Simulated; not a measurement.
# ε₂ of BN: PBE, r²SCAN and LDA compared

BN (space group P6₃/mmc, No. 194); a = 2.498 Å and c = 6.636 Å. The same cell was run with PBE, r²SCAN and LDA on 12 × 12 × 4 k-points, from independent transitions between the bands. The plot shows ε₂ for a field along the optic axis.

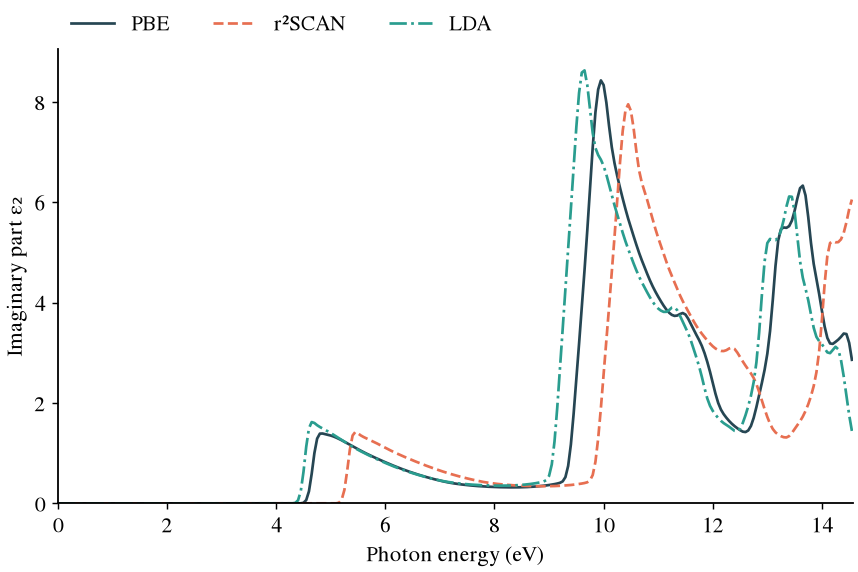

| functional | smallest vertical gap (eV) | ε∞, field along the optic axis | one peak of ε₂ (eV) |
| --- | --- | --- | --- |
| PBE | 4.66 | 3.02 | 10.0 |
| r²SCAN | 5.29 | 2.90 | 10.4 |
| LDA | 4.52 | 3.13 | 9.6 |

r²SCAN opens the widest vertical gap, 5.29 eV, 0.77 eV more than LDA, and has the lowest ε∞. Small bumps can be left over from the k-mesh. Excitons are missing, so measured absorption is stronger near its onset. Local fields are left out. With PBE the smallest gap of all, 4.25 eV on the mesh, is indirect; the weak absorption that sets in there needs phonons and is missing here. All of these functionals as a rule give too small a gap.

Unless a measurement is named, the values are calculated.

Wall times of the underlying runs (SCF and optical response, BN, 4 atoms, k-mesh 10×10×4, dense mesh 12×12×4), all on 4 threads of Intel Xeon Platinum 8488C (Sapphire Rapids), shared host:

| level | cutoff | wall time |
| --- | --- | --- |
| PBE | 420 eV | 9 s |
| LDA | 420 eV | 9.1 s |
| r2SCAN | 500 eV | 12 s |
